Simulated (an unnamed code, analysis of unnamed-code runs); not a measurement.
# monolayer RhCl3 with V_Cl-H, part 2 of 3

Question: what does V_Cl-H cost in monolayer RhCl3, which spin state does it take, and where do its states lie against the vacuum level? Model: a cell of 32 host atoms with 1 Cl taken out and 1 H put in, with vacuum above and below.

unnamed code; plane-wave PAW DFT, PBE, LDA and PBEsol; supercells relaxed in a periodic cell with vacuum, the primitive cell and the final single points with the Coulomb interaction cut along the normal.

So far. Step 4 (Band edges against the vacuum level): The band edges were searched for over the zone, on the density of this mesh. The valence top lies 6.57 eV and the conduction bottom 4.92 eV below the vacuum level: a gap of 1.65 eV.

### 5. Relaxing the neutral defect

Level of this step: plane-wave PAW DFT, PBE, fully periodic cell with vacuum; relaxation of a defect in a monolayer at fixed charge, a uniform background where charged (unnamed code).

Atoms start from random displacements, so no symmetry is imposed. The relaxation runs in a plain periodic cell, 17 Å high against 32 Å with the cut-off, with 14 Å between the perfect sheet and its image; that is cheaper, but a defect with a dipole feels the field of its images there. Several total moments are run in turn (0 without spin polarisation, the others held), because an open shell can settle in more than one spin state.

q0.relax/input.yaml

```yaml
crystal:
  lattice:
    - [12.14867654, -0.0034995, 0.0]
    - [-6.07232546, 10.52222493, 0.0]
    - [0.0, 0.0, 17.0]
  atoms:
    - { symbol: Rh, position: [0.34015467, 0.00683549, 0.5] }
    - { symbol: Rh, position: [0.00683549, 0.34015467, 0.5] }
    - { symbol: Cl, position: [-0.0035335, 0.4964665, 0.57697655] }
    - { symbol: Cl, position: [0.17350068, 0.35056387, 0.57702605] }
    - { symbol: Cl, position: [0.35056387, 0.17350068, 0.57702605] }
    - { symbol: Cl, position: [0.35052367, 0.35052367, 0.42302345] }
    - { symbol: Cl, position: [0.49642629, 0.17348948, 0.42297395] }
    - { symbol: Cl, position: [0.17348948, 0.49642629, 0.42297395] }
    - { symbol: Rh, position: [0.34015467, 0.50683549, 0.5] }
    - { symbol: Rh, position: [0.00683549, 0.84015467, 0.5] }
    - { symbol: Cl, position: [-0.0035335, 0.9964665, 0.57697655] }
    - { symbol: Cl, position: [0.17350068, 0.85056387, 0.57702605] }
    - { symbol: Cl, position: [0.35056387, 0.67350068, 0.57702605] }
    - { symbol: Cl, position: [0.35052367, 0.85052367, 0.42302345] }
    - { symbol: Cl, position: [0.49642629, 0.67348948, 0.42297395] }
    - { symbol: Cl, position: [0.17348948, 0.99642629, 0.42297395] }
    - { symbol: Rh, position: [0.84015467, 0.00683549, 0.5] }
    - { symbol: Rh, position: [0.50683549, 0.34015467, 0.5] }
    - { symbol: Cl, position: [0.67350068, 0.35056387, 0.57702605] }
    - { symbol: Cl, position: [0.85056387, 0.17350068, 0.57702605] }
    - { symbol: Cl, position: [0.85052367, 0.35052367, 0.42302345] }
    - { symbol: Cl, position: [0.99642629, 0.17348948, 0.42297395] }
    - { symbol: Cl, position: [0.67348948, 0.49642629, 0.42297395] }
    - { symbol: Rh, position: [0.84015467, 0.50683549, 0.5] }
    - { symbol: Rh, position: [0.50683549, 0.84015467, 0.5] }
    - { symbol: Cl, position: [0.4964665, 0.9964665, 0.57697655] }
    - { symbol: Cl, position: [0.67350068, 0.85056387, 0.57702605] }
    - { symbol: Cl, position: [0.85056387, 0.67350068, 0.57702605] }
    - { symbol: Cl, position: [0.85052367, 0.85052367, 0.42302345] }
    - { symbol: Cl, position: [0.99642629, 0.67348948, 0.42297395] }
    - { symbol: Cl, position: [0.67348948, 0.99642629, 0.42297395] }
    - { symbol: H, position: [0.457673, 0.50185, 0.55395388] }
basis:
  ecutwfc: 420
  xc_grid: 2
hamiltonian:
  xc: pbe
kpoints:
  mp_grid: { grid: [1, 1, 1] }
scf:
  occupations: { method: fixed }
  max_iter: 80
output:
  forces: true
relax:
  f_tol: 0.02
  max_steps: 80
  random_displacement: { amplitude: 0.05, seed: 6730 }
```

Started as:

```
dft run input.yaml --threads 4 --pin off --max-ram 10362MiB --backend cpu --events-out ev --progress --plain --runs-dir out
```

Numbers of over 12 decimals in the logs are rounded to 6 here.

Output:

```text
[...]
Crystal: 32 atoms, lattice volume = 2172.768 Å³
Basis set: ecut = 420 eV, 42411 PW (Γ), exchange–correlation on 180×180×240 points (8 copies of the dense FFT grid, shifted against one another)
Bands: 181, of which v1, the nominal top of the filled ones, is band 149 counted from 1 (148 counted from 0)
Symmetry: 1 space group operations
k-points: 1
[...]
SCF iter   1: F=—  HF=-76085.695976 eV  |F-HF|=—  |Δ(HF+E_count)|=         —  Δρ=3.34e-3  dr2=3.82e-1  ethr=1.77e-3  ⟨swp⟩=5.0  Hψ=579  notcnv=0  defer=26
[...]
SCF iter   8: F=-76085.674297 eV  HF=-76085.674292 eV  |F-HF|=5.34e-6  |Δ(HF+E_count)|=   1.88e-6  Δρ=1.87e-5  dr2=8.80e-6  ethr=3.36e-9  ⟨swp⟩=3.0  Hψ=665  notcnv=0
SCF 1 converged in 8 iterations: F = -76085.674297 eV  dr2 = 8.80e-6
[...]
relax step   1: F+E_penalty+E_count = -76085.67429746 eV  Δ(F+E_penalty+E_count) = +0.000e0 eV  max|allowed force component| = 2.342e0 eV/Å  Δτ_max = 0.0000 Å  (8 SCF iters, dr2 threshold 1.00e-5 eV, accepted)
[...]
relax step   2: F+E_penalty+E_count = -76086.14836228 eV  Δ(F+E_penalty+E_count) = -4.741e-1 eV  max|allowed force component| = 5.225e-1 eV/Å  Δτ_max = 0.1930 Å  (8 SCF iters, dr2 threshold 1.00e-4 eV, accepted)
relax step   3: F+E_penalty+E_count = -76086.27231497 eV  Δ(F+E_penalty+E_count) = -1.240e-1 eV  max|allowed force component| = 2.091e-1 eV/Å  Δτ_max = 0.0870 Å  (7 SCF iters, dr2 threshold 1.71e-5 eV, accepted)
relax step   4: F+E_penalty+E_count = -76086.32247113 eV  Δ(F+E_penalty+E_count) = -5.016e-2 eV  max|allowed force component| = 3.720e-1 eV/Å  Δτ_max = 0.1288 Å  (9 SCF iters, dr2 threshold 2.73e-6 eV, accepted)
relax step   5: F+E_penalty+E_count = -76086.35692693 eV  Δ(F+E_penalty+E_count) = -3.446e-2 eV  max|allowed force component| = 3.925e-1 eV/Å  Δτ_max = 0.1936 Å  (7 SCF iters, dr2 threshold 2.22e-5 eV, accepted)
relax step   6: F+E_penalty+E_count = -76086.36849296 eV  Δ(F+E_penalty+E_count) = -1.157e-2 eV  max|allowed force component| = 2.201e-1 eV/Å  Δτ_max = 0.0964 Å  (6 SCF iters, dr2 threshold 1.00e-4 eV, accepted)
relax step   7: F+E_penalty+E_count = -76086.37937313 eV  Δ(F+E_penalty+E_count) = -1.088e-2 eV  max|allowed force component| = 1.198e-2 eV/Å  Δτ_max = 0.0496 Å  (6 SCF iters, dr2 threshold 1.52e-5 eV, accepted)
[...]
relax step   8: F+E_penalty+E_count = -76086.37937764 eV  Δ(F+E_penalty+E_count) = -4.510e-6 eV  max|allowed force component| = 9.965e-3 eV/Å  Δτ_max = 0.0000 Å  (5 SCF iters, accepted)
SCF converged after 5 iterations
Free energy (F): -76086.379378 eV
[...]
Internal energy: -76086.379378 eV  (E = F + TS)
E sigma→0 (E₀):  -76086.379378 eV
Fermi energy:    -2.747924 eV
[...]
--- Forces (eV/Å), atoms counted from 1 ---
  atom   1  Rh    -0.00203063    -0.00169281     0.00713428
  atom   2  Rh     0.00454804     0.00343388     0.00718669
  atom   3  Cl    -0.00131773    -0.00301256    -0.00296466
  atom   4  Cl     0.00182321     0.00418561    -0.00193235
  atom   5  Cl    -0.00118213    -0.00225524    -0.00076621
  atom   6  Cl    -0.00109514     0.00134617    -0.00607267
  atom   7  Cl    -0.00097030    -0.00061699     0.00820848
  atom   8  Cl     0.00414595    -0.00367138     0.00346509
  atom   9  Rh    -0.00280542    -0.00285299     0.00777619
  atom  10  Rh     0.00996471     0.00419794    -0.00922055
  atom  11  Cl    -0.00118948     0.00049444    -0.00117095
  atom  12  Cl     0.00437877     0.00236969    -0.00032202
  atom  13  Cl     0.00481900     0.00326074    -0.00063341
  atom  14  Cl     0.00259902     0.00172157    -0.00612390
  atom  15  Cl    -0.00237074    -0.00324542     0.00223965
  atom  16  Cl    -0.00540091     0.00218125    -0.00737299
  atom  17  Rh    -0.00248063     0.00771236    -0.00161494
  atom  18  Rh    -0.00180362    -0.00976763     0.00482534
  atom  19  Cl     0.00141349     0.00391161    -0.00461158
  atom  20  Cl    -0.00336055     0.00612518    -0.00326261
  atom  21  Cl    -0.00081614     0.00022361    -0.00632274
  atom  22  Cl     0.00062532    -0.00483687    -0.00349315
  atom  23  Cl    -0.00230975     0.00040235     0.00273626
  atom  24  Rh    -0.00668096     0.00193227     0.00700740
  atom  25  Rh     0.00311144    -0.00203553     0.00849230
  atom  26  Cl     0.00059347    -0.00281073    -0.00339699
  atom  27  Cl     0.00069903    -0.00714731    -0.00499202
  atom  28  Cl    -0.00362830    -0.00449785    -0.00263825
  atom  29  Cl    -0.00148871    -0.00600126     0.00672941
  atom  30  Cl     0.00071751     0.00520448     0.00539831
  atom  31  Cl     0.00476938     0.00202635     0.00208483
  atom  32  H     -0.00327656     0.00371448    -0.00636806
  max |Σ_I F_I| component: 4.18e-6 eV/Å
--- Relaxed structure (8 steps of the walk, 8 accepted, 0 SCFs on fresh bases) ---
  F+E_penalty+E_count = -76086.37937764 eV   max|allowed force component| = 9.965e-3 eV/Å
  atoms:
    - { symbol: Rh, position: [0.344041, 0.007366, 0.502179] }
    - { symbol: Rh, position: [0.007078, 0.344244, 0.502238] }
    - { symbol: Cl, position: [-0.010962, 0.496292, 0.581000] }
    - { symbol: Cl, position: [0.176628, 0.344741, 0.573063] }
    - { symbol: Cl, position: [0.344687, 0.176971, 0.573041] }
    - { symbol: Cl, position: [0.341517, 0.341717, 0.409636] }
    - { symbol: Cl, position: [0.506014, 0.178218, 0.430345] }
    - { symbol: Cl, position: [0.177991, 0.506357, 0.430530] }
    - { symbol: Rh, position: [0.348059, 0.493558, 0.494987] }
    - { symbol: Rh, position: [0.010216, 0.843616, 0.498879] }
    - { symbol: Cl, position: [0.003656, 1.003858, 0.573532] }
    - { symbol: Cl, position: [0.174353, 0.851243, 0.577251] }
    - { symbol: Cl, position: [0.370571, 0.658231, 0.582194] }
    - { symbol: Cl, position: [0.351691, 0.844857, 0.429175] }
    - { symbol: Cl, position: [0.505351, 0.669713, 0.423912] }
    - { symbol: Cl, position: [0.180140, 0.995318, 0.421369] }
    - { symbol: Rh, position: [0.843433, 0.010526, 0.498879] }
    - { symbol: Rh, position: [0.493403, 0.348377, 0.494980] }
    - { symbol: Cl, position: [0.658022, 0.370903, 0.582241] }
    - { symbol: Cl, position: [0.851101, 0.174567, 0.577343] }
    - { symbol: Cl, position: [0.844662, 0.351958, 0.429209] }
    - { symbol: Cl, position: [0.995176, 0.180447, 0.421358] }
    - { symbol: Cl, position: [0.669508, 0.505503, 0.423834] }
    - { symbol: Rh, position: [0.833785, 0.511292, 0.503073] }
    - { symbol: Rh, position: [0.511045, 0.834032, 0.503076] }
    - { symbol: Cl, position: [0.496030, 0.989321, 0.580958] }
    - { symbol: Cl, position: [0.682411, 0.850945, 0.577106] }
    - { symbol: Cl, position: [0.850518, 0.682643, 0.577035] }
    - { symbol: Cl, position: [0.857164, 0.857454, 0.420165] }
    - { symbol: Cl, position: [0.994991, 0.671699, 0.424813] }
    - { symbol: Cl, position: [0.671484, 0.995360, 0.424898] }
    - { symbol: H, position: [0.465681, 0.465699, 0.541191] }
```

Run time: 30 s. Hardware: 4 threads of Intel Xeon 6975P-C (Granite Rapids), shared host; peak memory 1.9 GiB.

In the next tables energies count from the displaced start, and moves from the positions in the input.

Step by step:

| step | energy less that of the first step (eV) | largest force component (eV/Å) |
| --- | --- | --- |
| 1 | 0.0000 | 2.3422 |
| 2 | -0.4741 | 0.5225 |
| 3 | -0.5980 | 0.2091 |
| 4 | -0.6482 | 0.3720 |
| 5 | -0.6826 | 0.3925 |
| 6 | -0.6942 | 0.2201 |
| 7 | -0.7051 | 0.0120 |
| 8 | -0.7051 | 0.0100 |

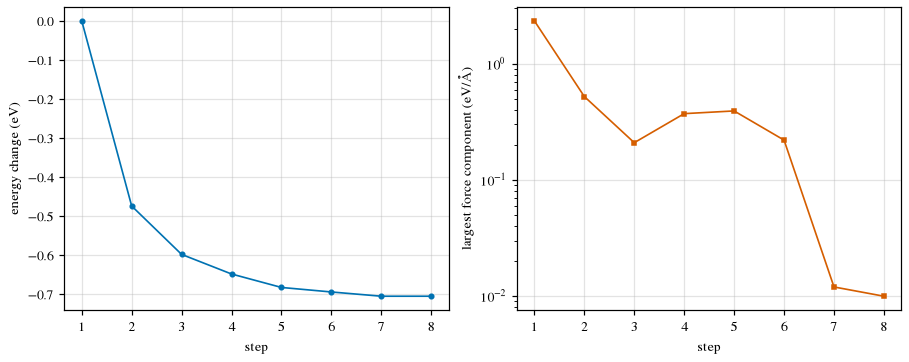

Energy and largest force along the relaxation.

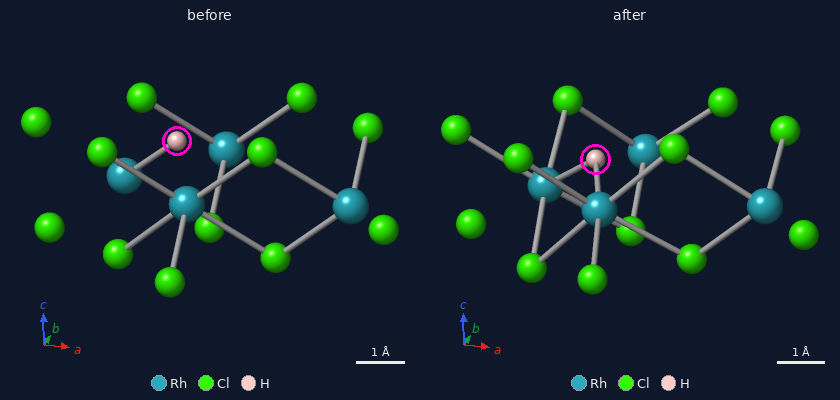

Before and after: the atoms that start within 5 Å of the centre. H32, which moves most, is ringed if it is among them. Bonds to atoms that aren't drawn are left out.

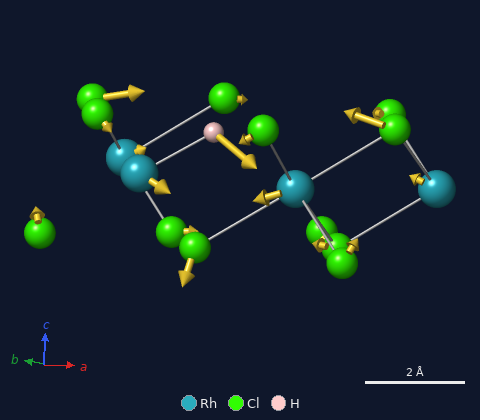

Displacements in the relaxation from the typed sites near the centre, exaggerated, the mean shift taken out; the longest in the cell stands for 0.53 Å. Bonds to atoms that aren't drawn are left out.

The atoms that moved most (Å, from the sites as typed, ahead of the random displacement, the mean shift of all atoms taken out):

| atom | dx | dy | dz | length |
| --- | --- | --- | --- | --- |
| H32 | 0.303 | -0.380 | -0.220 | 0.534 |
| Cl19 | -0.325 | 0.214 | 0.085 | 0.399 |
| Cl13 | 0.322 | -0.161 | 0.084 | 0.370 |
| Rh18 | -0.227 | 0.087 | -0.089 | 0.259 |
| Cl6 | -0.070 | -0.093 | -0.231 | 0.259 |
| Rh9 | 0.163 | -0.140 | -0.089 | 0.232 |
| Cl8 | -0.019 | 0.105 | 0.125 | 0.164 |
| Cl23 | -0.117 | 0.096 | 0.011 | 0.152 |

The relaxed structure:

```xyz
32
Lattice="12.1487 -0.0035 0.0000 -6.0723 10.5222 0.0000 0.0000 0.0000 17.0000" Properties=species:S:1:pos:R:3
Rh    4.1349    0.0763    8.5370
Rh   -2.0044    3.6222    8.5380
Cl   -3.1468    5.2221    9.8770
Cl    0.0524    3.6268    9.7421
Cl    3.1129    1.8609    9.7417
Cl    2.0740    3.5944    6.9638
Cl    5.0652    1.8735    7.3159
Cl   -0.9124    5.3274    7.3190
Rh    1.2314    5.1921    8.4148
Rh   -4.9986    8.8767    8.4809
Cl   -6.0513   10.5628    9.7500
Cl   -3.0509    8.9564    9.8133
Cl    0.5050    6.9248    9.8973
Cl   -0.8577    8.8885    7.2960
Cl    2.0726    7.0451    7.2065
Cl   -3.8554   10.4723    7.1633
Rh   10.1827    0.1078    8.4809
Rh    3.8787    3.6640    8.4147
Cl    5.7419    3.9004    9.8981
Cl    9.2797    1.8339    9.8148
Cl    8.1243    3.7004    7.2965
Cl   10.9943    1.8952    7.1631
Cl    5.0641    5.3167    7.2052
Rh    7.0247    5.3770    8.5522
Rh    1.1440    8.7741    8.5523
Cl    0.0186   10.4081    9.8763
Cl    3.1232    8.9514    9.8108
Cl    6.1874    7.1800    9.8096
Cl    5.2067    9.0193    7.1428
Cl    8.0091    7.0643    7.2218
Cl    2.1135   10.4710    7.2233
H     2.8295    4.8986    9.2002
```

Neighbours of the ideal centre at the end:

| atom | distance (Å) |
| --- | --- |
| H32 | 0.688 |
| Rh18 | 2.242 |
| Rh9 | 2.246 |
| Cl19 | 3.030 |
| Cl13 | 3.035 |
| Cl23 | 3.251 |
| Cl15 | 3.252 |
| Cl6 | 3.384 |
| Cl5 | 3.399 |
| Cl4 | 3.403 |

All neutral relaxations:

| moment (μB) | filling | outcome | structures computed | largest displacement from the input (Å) | added thickness (Å) | time |
| --- | --- | --- | --- | --- | --- | --- |
| 0 | fixed | converged | 8 | 0.53 | 0.32 | 30 s |
| 2 | smeared | converged | 10 | 0.23 | 0.19 | 90 s |

With the common shift of the atoms taken out, the largest displacement is 0.53 Å, and the sheet with its defect is 0.32 Å thicker than the perfect one.

### 6. Energies and states on the vacuum scale

Single points with the cut-off give energies without the images along the normal, and levels against the vacuum; the images in the plane remain.

The cell differs from the one that the last finished run ended in (c 17.000 → 32.000 Å).

q0.point.pbe/input.yaml

```yaml
crystal:
  lattice:
    - [12.14867654, -0.0034995, 0.0]
    - [-6.07232546, 10.52222493, 0.0]
    - [0.0, 0.0, 32.0]
  atoms:
    - { symbol: Rh, position: [0.34404124, 0.00736553, 0.5011575] }
    - { symbol: Rh, position: [0.00707752, 0.34424366, 0.50118873] }
[... 6 atom lines left out ...]
    - { symbol: Rh, position: [0.3480589, 0.49355754, 0.4973368] }
[... 3 atom lines left out ...]
    - { symbol: Cl, position: [0.37057125, 0.65823129, 0.5436658] }
[... 4 atom lines left out ...]
    - { symbol: Rh, position: [0.49340294, 0.34837718, 0.49733335] }
    - { symbol: Cl, position: [0.65802194, 0.37090269, 0.54369057] }
[... 3 atom lines left out ...]
    - { symbol: Cl, position: [0.66950813, 0.50550292, 0.45953691] }
[... 8 atom lines left out ...]
    - { symbol: H, position: [0.46568084, 0.46569894, 0.52188265] }
  periodic: [true, true, false]
basis:
  ecutwfc: 420
  xc_grid: 2
hamiltonian:
  xc: pbe
kpoints:
  mp_grid: { grid: [1, 1, 1] }
scf:
  occupations: { method: fixed }
  max_iter: 80
output:
  forces: true
  eigenvalues: true
  eigenstates: { localisation: true }
  populations: true
  dos: { e_range: [-4, 4], de: 0.05, method: smearing }
checkpoint:
  write: "../q0.point.pbe.run"
  compress: false
  write_wavefunctions: false
  write_every: 100000
```

Output:

```text
[...]
Crystal: 32 atoms, lattice volume = 4089.915 Å³
Basis set: ecut = 420 eV, 79881 PW (Γ), exchange–correlation on 180×180×432 points (8 copies of the dense FFT grid, shifted against one another)
Bands: 181, of which v1, the nominal top of the filled ones, is band 149 counted from 1 (148 counted from 0)
Symmetry: 1 space group operations
[...]
k-points: 1
[...]
SCF iter   1: F=—  HF=-76086.407168 eV  |F-HF|=—  |Δ(HF+E_count)|=         —  Δρ=2.29e-3  dr2=1.84e-1  ethr=1.77e-3  ⟨swp⟩=7.0  Hψ=831  notcnv=0  defer=28
[...]
SCF iter  11: F=-76086.379410 eV  HF=-76086.379410 eV  |F-HF|=1.52e-7  |Δ(HF+E_count)|=   3.29e-7  Δρ=1.28e-6  dr2=5.43e-8  ethr=3.36e-11  ⟨swp⟩=44.0  Hψ=1703  notcnv=0
SCF 1 converged in 11 iterations: F = -76086.379410 eV  dr2 = 5.43e-8
[...]
SCF converged after 11 iterations
Free energy (F): -76086.379410 eV
[...]
Internal energy: -76086.379410 eV  (E = F + TS)
E sigma→0 (E₀):  -76086.379410 eV
Fermi energy:    -6.516864 eV
[...]
--- Forces (eV/Å), atoms counted from 1 ---
  atom   1  Rh    -0.00204804    -0.00171021     0.00741326
  atom   2  Rh     0.00456046     0.00342390     0.00745982
  [... 1 atom left out ...]
  atom   4  Cl     0.00177189     0.00428451    -0.00202622
  atom   5  Cl    -0.00107125    -0.00224308    -0.00086164
  atom   6  Cl    -0.00116489     0.00121758    -0.00620407
  [... 2 atoms left out ...]
  atom   9  Rh    -0.00296455    -0.00286682     0.00800022
  [... 3 atoms left out ...]
  atom  13  Cl     0.00490835     0.00325896    -0.00075738
  [... 1 atom left out ...]
  atom  15  Cl    -0.00226382    -0.00323752     0.00214643
  [... 2 atoms left out ...]
  atom  18  Rh    -0.00174602    -0.00988450     0.00507394
  atom  19  Cl     0.00136617     0.00398752    -0.00473205
  [... 3 atoms left out ...]
  atom  23  Cl    -0.00236041     0.00049668     0.00264427
  [... 8 atoms left out ...]
  atom  32  H     -0.00324866     0.00371070    -0.00633499
  max |Σ_I F_I| component: 2.18e-5 eV/Å
--- Band table (eV) ---
[...]
° read free of the cell's end (the report's vacuum.weakly_bound_levels)
--- Löwdin populations: 32 sites ---
  site symbol       q [e]
     0     Rh     16.3244
     1     Rh     16.3244
  [... 1 atom left out ...]
     3     Cl      7.1696
     4     Cl      7.1695
     5     Cl      7.1242
  [... 2 atoms left out ...]
     8     Rh     16.3715
  [... 3 atoms left out ...]
    12     Cl      7.1830
  [... 1 atom left out ...]
    14     Cl      7.1656
  [... 2 atoms left out ...]
    17     Rh     16.3721
    18     Cl      7.1830
  [... 3 atoms left out ...]
    22     Cl      7.1655
  [... 8 atoms left out ...]
    31      H      1.1236
  spilling = 0.004674 (of n_electrons = 298.000000)
```

It took 16 s on 4 threads; peak memory 3.2 GiB; 60 s of CPU time.

With the cut-off the largest force on the relaxed structure is 0.014 eV/Å, so the structure stays at rest.

States next to the filling edge at the first k-point, on the run's own zero (eigenstates.tsv). The participation number counts the atoms that a state is spread over, of 32; bands count from 0.

| spin | band | energy (eV) | occupation | participation | largest share on | share |
| --- | --- | --- | --- | --- | --- | --- |
| both | 143 | -6.760 | 2.00 | 13.5 | Rh24 | 0.13 |
| both | 144 | -6.741 | 2.00 | 13.8 | Rh1 | 0.13 |
| both | 145 | -6.688 | 2.00 | 9.3 | Rh9 | 0.20 |
| both | 146 | -6.648 | 2.00 | 14.1 | Rh1 | 0.13 |
| both | 147 | -6.518 | 2.00 | 17.1 | Rh25 | 0.11 |
| both | 148 | -6.517 | 2.00 | 15.3 | Rh9 | 0.12 |
| both | 149 | -5.574 | 0.00 | 6.1 | Rh9 | 0.26 |
| both | 150 | -5.027 | 0.00 | 11.3 | Rh25 | 0.15 |
| both | 151 | -4.975 | 0.00 | 19.2 | Rh9 | 0.10 |
| both | 152 | -4.970 | 0.00 | 13.0 | Rh24 | 0.15 |
| both | 153 | -4.905 | 0.00 | 10.1 | Rh1 | 0.20 |

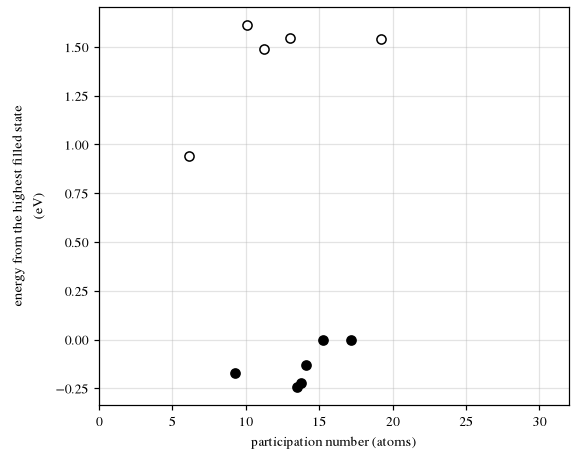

States next to the filling edge at the first k-point: energy against spread. Filled marks are occupied, open marks empty.

Under PBE at the zone centre alone, the highest filled state is spread over 15 of 32 atoms, and the lowest empty one, 0.94 eV above it, is spread over 6 of 32 atoms.

Löwdin populations of the atoms near the centre, and their excess over far atoms of the same element, which can also hold differences between inequivalent host sites (the log counts sites from 0):

| atom | distance from the centre (Å) | electrons | excess |
| --- | --- | --- | --- |
| H32 | 0.69 | 1.124 | - |
| Rh18 | 2.24 | 16.372 | 0.045 |
| Rh9 | 2.25 | 16.372 | 0.045 |
| Cl19 | 3.03 | 7.183 | 0.019 |
| Cl13 | 3.04 | 7.183 | 0.019 |
| Cl23 | 3.25 | 7.166 | 0.001 |
| Cl15 | 3.25 | 7.166 | 0.001 |
| Cl6 | 3.38 | 7.124 | -0.040 |

Formation energy from total energies, with Cl (Cl2 molecule) and H (H2 molecule) as references:

| total moment (μB) | formation energy (eV) |
| --- | --- |
| 0 | 1.66 |
| 2 | 2.33 |

At the limits that the elements set: 1.66 eV (Cl-rich) and 0.75 eV (Rh-rich); other compounds of these elements are not counted.

Levels in the gap that spread over about a quarter of the atoms at most (wider ones, and those within about 0.1 eV of an edge, are left out):

| spin | occupation | above the perfect sheet's valence top (eV) | atoms it spreads over |
| --- | --- | --- | --- |
| both | 0.00 | 0.99 | 6.1 |

(Part 2 of 3 ends here.)

[Logs are printed without paths, hosts, clocks, repeated set-up lines and the standing remarks that a program may print on its own settings, such as how far it seeks lower states.]

[Hosts, paths, dates, database ids (printed as entryN), source tags and the programs' standing remarks are cut or masked in the printed files.]

[Maps of the electrostatic potential energy from the unnamed code leave out the sawtooth potential of an applied field or a dipole correction, so their vacuum need not be flat.]
